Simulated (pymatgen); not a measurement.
# X-ray and neutron powder patterns of NiSe₂

NiSe₂ in the orthorhombic space group Pbca, a = 6.005 Å, b = 6.026 Å and c = 6.048 Å (computed by DFT). Both patterns were computed from this one structure by kinematic theory, for Cu Kα radiation (1.5418 Å) and neutrons of 1.594 Å (nuclear scattering alone). The axis Q = 4π sin θ/λ doesn’t depend on the wavelength, so lines of the same planes stand at the same place.

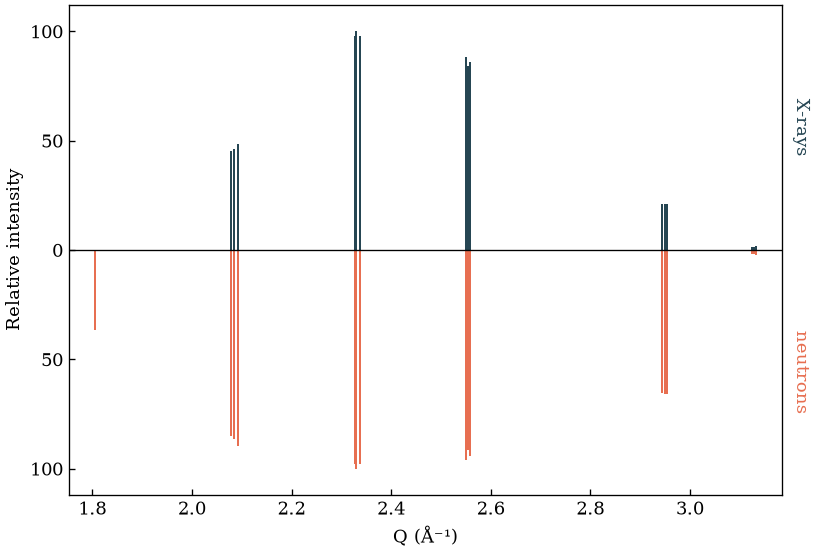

(021), at d = 2.697 Å, is the strongest line with both in the range shown. (220) goes from 21 % with X-rays to 66 % with neutrons. X-rays scatter from electrons, so Se with 34 of them outweighs Ni with 28, and the atoms' scattering falls off towards high Q. Neutrons scatter from nuclei, without such a fall-off, and with scattering lengths that have nothing to do with the number of electrons: 8.0 fm for Se and 10.3 fm for Ni. Both patterns are scaled to their strongest line in the range shown; lines under about 0.5 % are missing. The structure is taken as given: this run doesn't tell whether it is the form that the compound takes at room conditions.

Measured cost of the runs behind these results (pymatgen, NiSe2), all on 1 thread of Arm Neoverse V1, shared host:

| run | wall time |
| --- | --- |
| X-ray powder pattern | 1.7 s |
| neutron powder pattern | 1.7 s |
